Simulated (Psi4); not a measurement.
**PBE/aug-cc-pVDZ run of CH2F2 (difluoromethane)**

Aim: the energy change on altering one bond length of CH2F2 (difluoromethane) at PBE/aug-cc-pVDZ, from 2 runs. 

Program for the calculation: Psi4 1.11.

**What was measured.**

NIST CCCBDB quotes, for the gas: dipole moment 1.97 D.

How close the calculation comes is told below.

### 1 The structure to begin with

CH2F2: 5 atoms, total charge 0, spin state singlet. As SMILES, `FCF`. Geometry: relaxed at PBE0-D4/def2-TZVP.

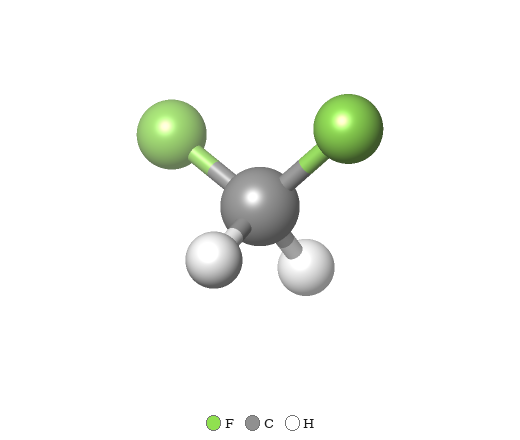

Viewed from a chosen angle; fluorine green, carbon grey, hydrogen white.

### 2 Energy and forces at PBE/aug-cc-pVDZ

input.dat reads:

```
memory 1.6 GB

molecule geom {
  0 1
  F     -1.073300     0.191200     0.698300
  C      0.010100    -0.016900    -0.082300
  F      1.090500    -0.179200     0.713200
  H     -0.142700    -0.932900    -0.659500
  H      0.165300     0.864200    -0.711100
  symmetry c1
}

set {
  puream true
  e_convergence 1e-09
  d_convergence 1e-08
  scf_type pk
  dft_radial_points 99
  dft_spherical_points 590
}

E = gradient('pbe/aug-cc-pVDZ')
print_variables()
```

On the command line:

```
$ psi4 -n 1 input.dat output.dat
```

output.dat:

```text
[...]
  Running in c1 symmetry.
[...]
  Nuclear repulsion =   77.468210530799951
[...]
  Multiplicity = 1
[...]
  Nalpha       = 13
  Nbeta        = 13
[...]
    Number of basis functions: 87
[...]
   @RKS iter   1:  -238.67654894396131   -2.11431e-01   5.31808e-03 ADIIS/DIIS
[...]
   @RKS iter  11:  -238.77677724662058   -5.40012e-13   1.22923e-09 DIIS
[...]
    Orbital Energies [Eh]
    ---------------------
    Doubly Occupied:
       1A    -24.301918     2A    -24.301906     3A    -10.053280
       4A     -1.168524     5A     -1.112021     6A     -0.647931
       7A     -0.499983     8A     -0.497736     9A     -0.497255
      10A     -0.369713    11A     -0.366434    12A     -0.352502
      13A     -0.298055
[...]
  @RKS Final Energy:  -238.77677724662058
   => Energetics <=
    Nuclear Repulsion Energy =             77.4682105307999507
    One-Electron Energy =                -484.4280340389928483
    Two-Electron Energy =                 194.9971143181445541
    DFT Exchange-Correlation Energy =     -26.8140680565722143
    Empirical Dispersion Energy =           0.0000000000000000
    VV10 Nonlocal Energy =                  0.0000000000000000
    Total Energy =                       -238.7767772466205827
[...]
 Multipole Moments:
 ------------------------------------------------------------------------------------
     Multipole            Electronic (a.u.)      Nuclear  (a.u.)        Total (a.u.)
 ------------------------------------------------------------------------------------
 L = 1.  Multiply by 2.5417464519 to convert [e a0] to [Debye]
 Dipole X            :         -0.0037528            0.0050676            0.0013149
 Dipole Y            :          0.0554169           -0.0757344           -0.0203174
 Dipole Z            :          1.9125030           -2.6109082           -0.6984051
 Magnitude           :                                                    0.6987019
[...]
  -Total Gradient:
     Atom            X                  Y                   Z
    ------   -----------------  -----------------  -----------------
       1        0.019397536926    -0.003697912074    -0.013116072967
       2       -0.000049447467     0.000363236689     0.014875948455
       3       -0.019344040393     0.002935270781    -0.013386139804
       4        0.001483912755     0.008875551309     0.005578601383
       5       -0.001487944599    -0.008476338597     0.006040449417
[...]
```

Run time: 29 s. Hardware: 1 thread of AMD EPYC 7R43 (Zen 3), shared host; peak memory 1 GiB.

### 3 The distorted shape at the same level

job.json reads:

```json
{
  "schema_name": "qcschema_input",
  "schema_version": 1,
  "molecule": {
    "schema_name": "qcschema_molecule",
    "schema_version": 2,
    "symbols": ["F", "C", "F", "H", "H"],
    "geometry": [-2.3801932, -1.63677305, 2.74553773, -0.33286392, -2.03002506, 1.27041752, 1.70879619, -2.33672761, 2.77369465, -0.62161407, -3.76101419, 0.1796676, 0.31237173, 1.63310132, -1.34378425],
    "molecular_charge": 0,
    "molecular_multiplicity": 1,
    "fix_symmetry": "c1",
    "fix_com": true,
    "fix_orientation": true
  },
  "driver": "gradient",
  "model": {
    "method": "pbe",
    "basis": "aug-cc-pVDZ"
  },
  "keywords": {
    "reference": "rks",
    "puream": true,
    "e_convergence": 1e-09,
    "d_convergence": 1e-08,
    "scf_type": "pk",
    "dft_radial_points": 99,
    "dft_spherical_points": 590,
    "scf_properties": ["LOWDIN_CHARGES", "MULLIKEN_CHARGES", "QUADRUPOLE"]
  }
}
```

On the command line:

```
$ psi4 --qcschema job.json -n 1 --memory 1600MB
```

stdout, shortened:

```text
[...]
  Running in c1 symmetry.
[...]
  Nuclear repulsion =   74.049094968906871
[...]
  Multiplicity = 1
[...]
  Nalpha       = 13
  Nbeta        = 13
[...]
    Number of basis functions: 87
[...]
   @RKS iter   1:  -238.38481535703576   -1.04966e-01   6.64831e-03 ADIIS/DIIS
[...]
   @RKS iter  13:  -238.62344914412444   -5.91172e-12   4.17016e-09 DIIS
[...]
  @RKS Final Energy:  -238.62344914412444
   => Energetics <=
    Nuclear Repulsion Energy =             74.0490949689068714
    One-Electron Energy =                -476.8996026082741082
    Two-Electron Energy =                 190.8110150854311087
    DFT Exchange-Correlation Energy =     -26.5839565901882651
    Empirical Dispersion Energy =           0.0000000000000000
    VV10 Nonlocal Energy =                  0.0000000000000000
    Total Energy =                       -238.6234491441244359
[...]
 Multipole Moments:
 ------------------------------------------------------------------------------------
     Multipole            Electronic (a.u.)      Nuclear  (a.u.)        Total (a.u.)
 ------------------------------------------------------------------------------------
 L = 1.  Multiply by 2.5417464519 to convert [e a0] to [Debye]
 Dipole X            :          8.2535287           -8.3489990           -0.0954702
 Dipole Y            :         49.5056394          -50.0695692           -0.5639298
 Dipole Z            :        -56.2895148           56.1314799           -0.1580349
 Magnitude           :                                                    0.5933855
 L = 2.  Multiply by 1.3450342976 to convert [e a0^2] to [Debye ang]
 Quadrupole XX       :        -92.4543917           78.4165073          -14.0378844
 Quadrupole XY       :         -5.4520689            6.0279702            0.5759013
[...]
  Mulliken Charges: (a.u.)
   Center  Symbol    Alpha    Beta     Spin     Total
[...]
  -Total Gradient:
     Atom            X                  Y                   Z
    ------   -----------------  -----------------  -----------------
       1       -0.003831899088    -0.008682571651     0.006612293466
       2       -0.002769515366    -0.016442684009    -0.007788656109
       3        0.000640358976    -0.009448615513     0.006642578416
       4       -0.000157857142    -0.000203495584     0.018232061876
       5        0.006120806737     0.034789028519    -0.023683460673
[...]
```

The result, in JSON:

```text
{
 "driver": "gradient",
 "model": {
  "method": "pbe",
  "basis": "aug-cc-pVDZ"
 },
 "success": true,
 "return_result": [-0.0038318990883537962, -0.008682571651019474, 0.006612293466340763, -0.002769515365859593, -0.016442684009483566, -0.007788656108579706, 0.0006403589756266981, -0.009448615512566441, 0.006642578415510136, -0.0001578571421665051, -0.0002034955844288644, 0.018232061876279335, 0.006120806736606791, 0.0347890285194639, -0.023683460672911757],
 "properties": {
  "calcinfo_nbasis": 87,
  "calcinfo_nmo": 87,
  "calcinfo_nalpha": 13,
  "calcinfo_nbeta": 13,
  "calcinfo_natom": 5,
  "nuclear_repulsion_energy": 74.04909496890687,
  "return_energy": -238.62344914412444,
  "return_gradient": [-0.0038318990883537962, -0.008682571651019474, 0.006612293466340763, -0.002769515365859593, -0.016442684009483566, -0.007788656108579706, 0.0006403589756266981, -0.009448615512566441, 0.006642578415510136, -0.0001578571421665051, -0.0002034955844288644, 0.018232061876279335, 0.006120806736606791, 0.0347890285194639, -0.023683460672911757],
  "scf_one_electron_energy": -476.8996026082741,
  "scf_two_electron_energy": 190.8110150854311,
  "scf_xc_energy": -26.583956590188265,
  "scf_dipole_moment": [-0.09547023635077245, -0.5639297543428867, -0.15803490136188003],
  "scf_total_energy": -238.62344914412444,
  "scf_total_gradient": [-0.0038318990883537962, -0.008682571651019474, 0.006612293466340763, -0.002769515365859593, -0.016442684009483566, -0.007788656108579706, 0.0006403589756266981, -0.009448615512566441, 0.006642578415510136, -0.0001578571421665051, -0.0002034955844288644, 0.018232061876279335, 0.006120806736606791, 0.0347890285194639, -0.023683460672911757],
  "scf_iterations": 13
 }
}
```

It took 28 s on 1 thread of AMD EPYC 7R43 (Zen 3), shared host; peak memory 1 GiB.

### 4 Summary of results

At PBE/aug-cc-pVDZ:

| quantity | value |
| --- | --- |
| first shape: total energy | -238.77678 Eh |
| first shape: dipole moment | 1.78 D |
| first shape: HOMO energy | -8.11 eV |
| first shape: LUMO energy | -0.41 eV |
| first shape: HOMO–LUMO gap | 7.70 eV |
| first shape: largest force on an atom | 1.219 eV/Å |
| distorted shape: total energy | -238.62345 Eh |
| distorted shape: dipole moment | 1.51 D |
| distorted shape: HOMO energy | -6.57 eV |
| distorted shape: LUMO energy | -4.41 eV |
| distorted shape: HOMO–LUMO gap | 2.16 eV |
| distorted shape: largest force on an atom | 2.187 eV/Å |
| energy change with the C2–H5 bond stretched from 1.094 to 2.406 Å | 4.172 eV |

**Reading.** One bond (distorted shape) is far stretched, which a spin-restricted single reference describes badly; a broken-symmetry solution may lie lower. With the C2–H5 bond stretched from 1.094 to 2.406 Å the energy rises by 4.17 eV (96 kcal/mol). The first shape isn't relaxed at this level, so the change isn't measured from a minimum. A restricted reference can't describe the breaking bond well at this length. The largest force (first shape) is 1.22 eV/Å: the shape isn't a stationary point for this species at this level. Experiment gives 1.97 D for the dipole moment (NIST CCCBDB), so the computed value is 0.19 D (10 %) too low.
